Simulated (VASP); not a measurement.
# A VASP study of AlFe (LDA): structure first, properties next

Wanted: the relaxed cell of AlFe and its properties. The steps: rough relaxation of the start cell, full relaxation (LDA), single point with fields (LDA), band structure (LDA), total and projected DOS (LDA), core-level energies (LDA), zone-centre phonons (LDA) and elastic tensor by finite strains (LDA). The cell is invented: it takes the structure of a Materials Project entry for AlCo (space group 221 there), with some of its atoms replaced by other elements, volume scaled by an estimate. It may not be a known or stable phase. The atoms of the start are displaced at random from the sites of a Pm-3m cell.

Main program and level: VASP 6.6.1; LDA, spin-polarised from a ferromagnetic start (one magnetic atom a cell); plane waves and PAW (Fe, Al), in the first sound run; inputs show where later runs differ.

## (1) Starting point

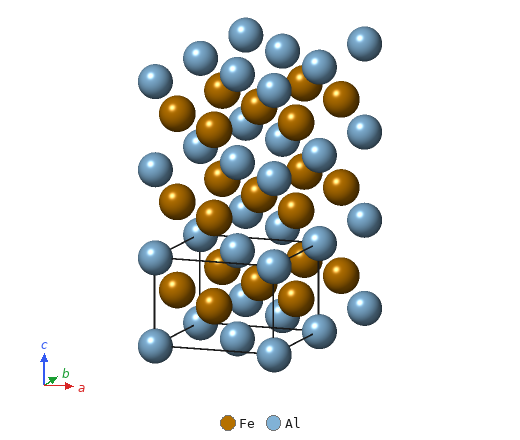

Start, viewed slightly off an axis; iron orange, aluminium light blue. 1×2×3 cells are drawn. This picture shows the conventional cell, with its axes. Some periodic images of atoms are drawn too.

As a file:

```
Fe Al
1.0
     2.85553    0.00000    0.00000
     0.00000    2.85553    0.00000
     0.00000    0.00000    2.85553
Fe Al
1 1
Direct
  0.50348 0.49791 0.50150
  0.99811 0.99492 0.00785
```

## (2) Rough relaxation of the start cell

The start is only an estimate, so a cheap relaxation brings it near a minimum before any careful run. LDA, the lowest rung, knows the local density alone.

Input file INCAR:

```
SYSTEM = AlFe
PREC = Normal
ENCUT = 400
EDIFF = 1E-05
NELM = 60
ISMEAR = 1
SIGMA = 0.2
LREAL = .FALSE.
ALGO = Fast
GGA = CA
NBANDS = 12
ISPIN = 2
MAGMOM = 3 0
LMAXMIX = 4
LORBIT = 11
LWAVE = .FALSE.
LCHARG = .FALSE.
IBRION = 2
NSW = 40
ISIF = 3
EDIFFG = -0.04
```

Input file POSCAR:

```
AlFe
1.0
    2.8555320000      0.0000000000      0.0000000000
    0.0000000000      2.8555320000      0.0000000000
    0.0000000000      0.0000000000      2.8555320000
Fe Al
1 1
Direct
    0.5034840000      0.4979120000      0.5014990000
   -0.0018880000     -0.0050770000      0.0078480000
```

Input file KPOINTS:

```
Automatic mesh
0
Gamma
6 6 6
0 0 0
```

Potentials, in the order of the species: Fe and Al (LDA family, release 64).

Launch:

```
$ mpirun -np 1 vasp_std
```

What it wrote:

```text
[banner, memory and clock lines left out]
running    1 mpi-ranks, on    1 nodes
 distrk:  each k-point on    1 cores,    1 groups
 distr:  one band on    1 cores,    1 groups

 POSCAR found type information on POSCAR FeAl
 POSCAR found :  2 types and       2 ions
 LDA part: xc-table for (Slater(with rela. corr.)+CA(PZ))
 , standard interpolation
 POSCAR, INCAR and KPOINTS ok, starting setup
 FFT: planning ... GRIDC
 FFT: planning ... GRID_SOFT
 FFT: planning ... GRID
 WAVECAR not read
 entering main loop
       N       E                     dE             d eps       ncg     rms          rms(c)
DAV:   1     0.262715565751E+02    0.26272E+02   -0.39108E+03  5516   0.748E+02
DAV:   2    -0.144657052007E+02   -0.40737E+02   -0.37139E+02  5472   0.151E+02
DAV:   3    -0.156184722678E+02   -0.11528E+01   -0.11334E+01  6652   0.312E+01
DAV:   4    -0.156350479058E+02   -0.16576E-01   -0.16569E-01  6024   0.324E+00
DAV:   5    -0.156354698787E+02   -0.42197E-03   -0.42195E-03  6648   0.591E-01    0.159E+01
RMM:   6    -0.175433334762E+02   -0.19079E+01   -0.14358E+01  5376   0.559E+01    0.179E+01
RMM:   7    -0.143585775129E+02    0.31848E+01   -0.43103E+00  5376   0.315E+01    0.359E+00
RMM:   8    -0.143170455384E+02    0.41532E-01   -0.39606E-02  5386   0.152E+00    0.162E+00
RMM:   9    -0.143085410690E+02    0.85045E-02   -0.10113E-02  5388   0.997E-01    0.106E+00
RMM:  10    -0.143026286557E+02    0.59124E-02   -0.76655E-03  5431   0.684E-01    0.396E-01
RMM:  11    -0.143015719464E+02    0.10567E-02   -0.15163E-03  5548   0.339E-01    0.148E-01
RMM:  12    -0.143014840940E+02    0.87852E-04   -0.46766E-04  5537   0.177E-01    0.996E-02
RMM:  13    -0.143015143931E+02   -0.30299E-04   -0.12111E-04  5370   0.952E-02    0.484E-02
RMM:  14    -0.143014889668E+02    0.25426E-04   -0.25827E-05  4686   0.478E-02    0.148E-02
RMM:  15    -0.143014877731E+02    0.11937E-05   -0.86550E-06  3800   0.246E-02
   1 F= -.14301488E+02 E0= -.14303527E+02  d E =-.143015E+02  mag=     0.6256
 curvature:   0.00 expect dE= 0.000E+00 dE for cont linesearch  0.000E+00
 trial: gam= 0.00000 g(F)=  0.370E-02 g(S)=  0.104E+00 ort = 0.000E+00 (trialstep = 0.100E+01)
 search vector abs. value=  0.107E+00
 bond charge predicted
       N       E                     dE             d eps       ncg     rms          rms(c)
DAV:   1    -0.152662062050E+02   -0.96472E+00   -0.15173E+01  5960   0.662E+01    0.949E+00
RMM:   2    -0.157066468902E+02   -0.44044E+00   -0.58894E+00  5376   0.358E+01    0.103E+01
RMM:   3    -0.143231824873E+02    0.13835E+01   -0.17359E+00  5376   0.202E+01    0.210E+00
RMM:   4    -0.143075891125E+02    0.15593E-01   -0.39093E-02  5414   0.153E+00    0.835E-01
RMM:   5    -0.143061384807E+02    0.14506E-02   -0.18731E-02  5406   0.144E+00    0.632E-01
RMM:   6    -0.143021551177E+02    0.39834E-02   -0.48333E-03  5425   0.103E+00    0.130E-01
RMM:   7    -0.143022061516E+02   -0.51034E-04   -0.15804E-03  6014   0.315E-01    0.678E-02
RMM:   8    -0.143022323133E+02   -0.26162E-04   -0.18177E-04  5547   0.118E-01    0.541E-02
RMM:   9    -0.143022460179E+02   -0.13705E-04   -0.23343E-05  4324   0.476E-02    0.208E-02
RMM:  10    -0.143022457011E+02    0.31682E-06   -0.56375E-06  3849   0.237E-02
   2 F= -.14302246E+02 E0= -.14305252E+02  d E =-.757928E-03  mag=     0.3792
[...]
3 F= -.14328894E+02 E0= -.14331629E+02  d E =-.274063E-01  mag=     0.5013
[...]
4 F= -.14328893E+02 E0= -.14331631E+02  d E =-.274053E-01  mag=     0.5008
 curvature:  -0.23 expect dE=-0.571E-03 dE for cont linesearch -0.689E-04
 ZBRENT: accuracy reached
 trial: gam= 0.07667 g(F)=  0.185E-02 g(S)=  0.669E-03 ort =-0.571E-02 (trialstep = 0.905E+00)
 search vector abs. value=  0.227E-02
 bond charge predicted
       N       E                     dE             d eps       ncg     rms          rms(c)
DAV:   1    -0.143299030906E+02   -0.10085E-02   -0.18141E-01  6024   0.282E+00    0.867E-02
RMM:   2    -0.143299489629E+02   -0.45872E-04   -0.95340E-04  5456   0.354E-01    0.472E-02
RMM:   3    -0.143299618823E+02   -0.12919E-04   -0.28074E-04  5394   0.154E-01    0.329E-02
RMM:   4    -0.143299550669E+02    0.68153E-05   -0.63502E-05  5082   0.106E-01
   5 F= -.14329955E+02 E0= -.14332697E+02  d E =-.106203E-02  mag=     0.5014
 trial-energy change:   -0.001062  1 .order   -0.001023   -0.001882   -0.000164
 step:   0.9908(harm=  0.9908)  dis= 0.00526  next Energy=   -14.329924 (dE=-0.103E-02)
 reached required accuracy - stopping structural energy minimisation
```

Run time: 20 s. Hardware: 1 MPI rank of Intel Xeon Platinum 8488C (Sapphire Rapids), shared host; peak memory 0.14 GiB.

Lines that name or quote the potential files are left out of all logs, and their timing lines are given in words.

Parts of OUTCAR (step 2):

```text
ion  position               nearest neighbor table
   1  0.503  0.498  0.501-   2 2.45   2 2.46   2 2.47   2 2.47   2 2.48   2 2.48   2 2.49   2 2.50

  LATTYP: Found a simple cubic cell.
 ALAT       =     2.8555320000

 Subroutine GETGRP returns: Found  1 space group operations
 (whereof  1 operations were pure point group operations)

The static configuration has the point symmetry C_1 .

 Found    112 irreducible k-points:

   k-points           NKPTS =    112   k-points in BZ     NKDIM =    112   number of bands    NBANDS=     12

   dimension x,y,z NGX =    14 NGY =   14 NGZ =   14
   dimension x,y,z NGXF=    28 NGYF=   28 NGZF=   28

   ENCUT  =  400.0 eV  29.40 Ry    5.42 a.u.   4.66  4.66  4.66*2*pi/ulx,y,z

   NELECT =      11.0000    total number of electrons

 k-points in reciprocal lattice and weights: Automatic mesh
   0.00000000  0.00000000  0.00000000       0.005
   0.16666667  0.00000000  0.00000000       0.009
   0.00000000  0.16666667  0.00000000       0.009
   0.00000000  0.00000000  0.16666667       0.009
   0.33333333  0.00000000  0.00000000       0.009
   0.00000000  0.33333333  0.00000000       0.009
   0.00000000  0.00000000  0.33333333       0.009
   0.50000000  0.00000000  0.00000000       0.005
   0.00000000  0.50000000  0.00000000       0.005
[...]
0.50000000  0.33333333  0.50000000       0.009
   0.50000000  0.50000000  0.50000000       0.005

 average (electrostatic) potential at core
       1 -40.6240       2 -68.7023

 E-fermi :   8.3585

 spin component 1
 k-point     1 :       0.0000    0.0000    0.0000
  band No.  band energies     occupation
    ...
      2       5.8007      1.00000
      3       5.8008      1.00000
      4       8.3008      0.73323
      5       8.3010      0.73244
      6       8.3012      0.73165
      7      15.2211      0.00000
      8      15.2221      0.00000
      9      15.2231      0.00000
     10      18.2321      0.00000
     11      18.2324      0.00000
    ...

 k-point     2 :       0.1667    0.0000    0.0000
  band No.  band energies     occupation
    ...
      2       5.7135      1.00000
      3       5.9612      1.00000
      4       7.9934      1.01348
      5       7.9938      1.01355
      6       8.3354      0.59672
      7      12.3930      0.00000
      8      15.9770      0.00000
      9      15.9788      0.00000
     10      18.0566      0.00000
     11      20.7354      0.00000
    ...

 k-point     3 :       0.0000    0.1667    0.0000
  band No.  band energies     occupation
    ...
      2       5.7134      1.00000
      3       5.9613      1.00000
      4       7.9934      1.01348
      5       7.9938      1.01355
      6       8.3355      0.59625
      7      12.3924      0.00000
      8      15.9779      0.00000
      9      15.9788      0.00000
     10      18.0567      0.00000
     11      20.7353      0.00000
    ...

 k-point     4 :       0.0000    0.0000    0.1667
  band No.  band energies     occupation
    ...
      2       5.7136      1.00000
      3       5.9612      1.00000
      4       7.9935      1.01349
      5       7.9937      1.01354
      6       8.3354      0.59702
      7      12.3935      0.00000
      8      15.9770      0.00000
      9      15.9781      0.00000
     10      18.0566      0.00000
     11      20.7355      0.00000
    ...

 k-point     5 :       0.3333    0.0000    0.0000
  band No.  band energies     occupation
      1      -0.1290      1.00000
      2       4.6459      1.00000
      3       6.3076      1.00000
      4       7.4727      1.00000
      5       7.4731      1.00000
      6       8.4056      0.30658
      7      10.0491     -0.00000
      8      17.6352      0.00000
      9      17.8666      0.00000
     10      17.8682      0.00000
    ...

 k-point     6 :       0.0000    0.3333    0.0000
  band No.  band energies     occupation
      1      -0.1291      1.00000
      2       4.6456      1.00000
      3       6.3076      1.00000
      4       7.4727      1.00000
      5       7.4733      1.00000
      6       8.4057      0.30620
      7      10.0487     -0.00000
      8      17.6352      0.00000
      9      17.8675      0.00000
     10      17.8682      0.00000
    ...

  Total       -0.0752253     -0.0758060     -0.0744499     -0.0012794      0.0016622      0.0028525
  in kB       -5.4163926     -5.4582050     -5.3605649     -0.0921173      0.1196841      0.2053831
  external PRESSURE =      -5.4117208 kB  Pullay stress =       0.0000000 kB

  energy-cutoff  :      400.00
  volume of cell :       22.25
      direct lattice vectors                 reciprocal lattice vectors
     2.812676488  0.000102534 -0.000212505     0.355533248 -0.000012959  0.000026862
     0.000102534  2.812760030 -0.000108136    -0.000012959  0.355522687  0.000013668
    -0.000212506 -0.000108139  2.812624121     0.000026861  0.000013668  0.355539867

 POSITION                                       TOTAL-FORCE (eV/Angst)
 -----------------------------------------------------------------------------------
      1.40912      1.39665      1.41857        -0.008474     -0.004629      0.009915
      0.00176      2.80234      0.01376         0.008474      0.004629     -0.009915
 -----------------------------------------------------------------------------------
    total drift:                                0.003988      0.003182     -0.005879

  FREE ENERGIE OF THE ION-ELECTRON SYSTEM (eV)
  ---------------------------------------------------
  free  energy   TOTEN  =       -14.3299550669 eV

  energy  without entropy=      -14.3381804694  energy(sigma->0) =      -14.33269687

 reached required accuracy - stopping structural energy minimisation

 total charge
# of ion       s       p       d       tot
------------------------------------------
    1        0.464   0.548   6.573   7.585
    2        0.415   0.469   0.000   0.884
--------------------------------------------------
tot          0.879   1.017   6.573   8.469

 magnetization (x)
# of ion       s       p       d       tot
------------------------------------------
    1       -0.003   0.003   0.517   0.518
    2       -0.004  -0.008   0.000  -0.012
--------------------------------------------------
tot         -0.007  -0.005   0.517   0.505

[... 6 further parts left out ...]
```

CONTCAR:

```
AlFe
   1.00000000000000
     2.8126764876321260    0.0001025338432763   -0.0002125051841312
     0.0001025342478834    2.8127600297633535   -0.0001081357723032
    -0.0002125064800063   -0.0001081389163231    2.8126241206604918
  Fe              Al
     1     1
Direct
     0.5010073863330362    0.4965407502472111    0.5044166771462619
     0.0005886136669631    0.9962942497527884    0.0049303228537433
```

The cell holds one magnetic atom, so no antiferromagnetic order fits into it. The k-mesh is coarse for a metal. This relaxation is a rough one on cheap settings, only to bring the start near its minimum.

Step by step:

| step | energy less that of the first step (eV) | largest force (eV/Å) | pressure (GPa) | volume (Å³) |
| --- | --- | --- | --- | --- |
| 1 | 0.0000 | 0.1959 | -8.23 | 23.28 |
| 2 | -0.0008 | 0.0636 | 10.01 | 21.33 |
| 3 | -0.0274 | 0.1409 | 0.14 | 22.27 |
| 4 | -0.0274 | 0.1384 | 0.69 | 22.25 |
| 5 | -0.0285 | 0.0138 | -0.54 | 22.25 |

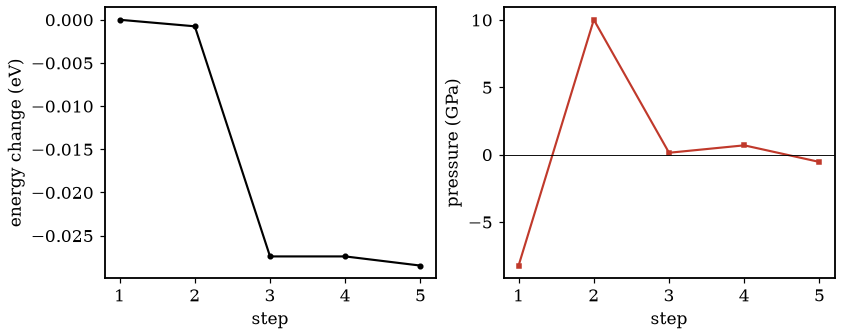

Energy and pressure along the relaxation.

| cell as run | before | after | change |
| --- | --- | --- | --- |
| a (Å) | 2.856 | 2.813 | -1.5 % |
| b (Å) | 2.856 | 2.813 | -1.5 % |
| c (Å) | 2.856 | 2.813 | -1.5 % |
| volume (Å³/atom) | 11.64 | 11.13 | -4.4 % |

The atoms that moved most (Å, as changes of fractional coordinates times the final cell):

| atom | dx | dy | dz | length |
| --- | --- | --- | --- | --- |
| Fe1 | -0.007 | -0.004 | 0.008 | 0.011 |
| Al2 | 0.007 | 0.004 | -0.008 | 0.011 |

The relaxed structure:

```xyz
2
Lattice="2.8127 0.0001 -0.0002 0.0001 2.8128 -0.0001 -0.0002 -0.0001 2.8126" Properties=species:S:1:pos:R:3 pbc="T T T"
Fe    1.4091    1.3966    1.4186
Al    0.0017   -0.0104    0.0139
```

This step gave:

| Quantity | Value |
| --- | --- |
| electrons | 11 |
| bands | 12 |
| irreducible k-points | 112 |
| symmetry operations | 1 |
| free energy (TOTEN) | -14.33 eV |
| energy at zero smearing | -14.33 eV |
| Fermi energy | 8.358 eV |
| pressure | -0.5412 GPa |
| moment of the cell, from the last line of the log | 0.5014 μB |
| metallic | yes |
| SCF cycles over all ionic steps | 42 |

Spin moment in the PAW sphere by atom:

| atom | spin moment in the PAW sphere (μB) |
| --- | --- |
| Fe1 | 0.518 |
| Al2 | -0.012 |

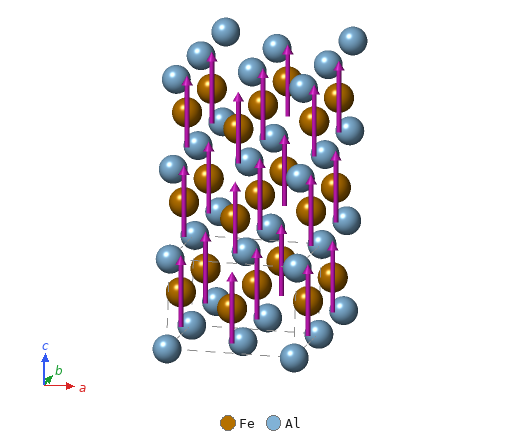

Spin moment in the PAW sphere as arrows, the longest 0.518 μB. Up and down stand for the sign. Arrows give size and sign along the axis of quantisation, drawn up and down the page. 1×2×3 conventional cells are drawn. Some periodic images of atoms are drawn too.

It ends with a largest force of 0.014 eV/Å and a pressure of -0.54 GPa.

(Continued in part 2 of 4.)

[Lines on the potential files, build, host, timing and source positions are cut from VASP's logs without a mark.]

[Logs are printed without paths, hosts, clocks, repeated set-up lines and the standing remarks that a program may print on its own settings, such as how far it seeks lower states.]

[Hosts, paths, dates, database ids (printed as entryN), source tags and the programs' standing remarks are cut or masked in the printed files.]

[A measured line is paired with the nearest computed mode of its activity, which favours agreement.]

[In band tables of VASP the shares of atoms and orbitals are scaled to a sum of 1 inside the atoms' spheres.]
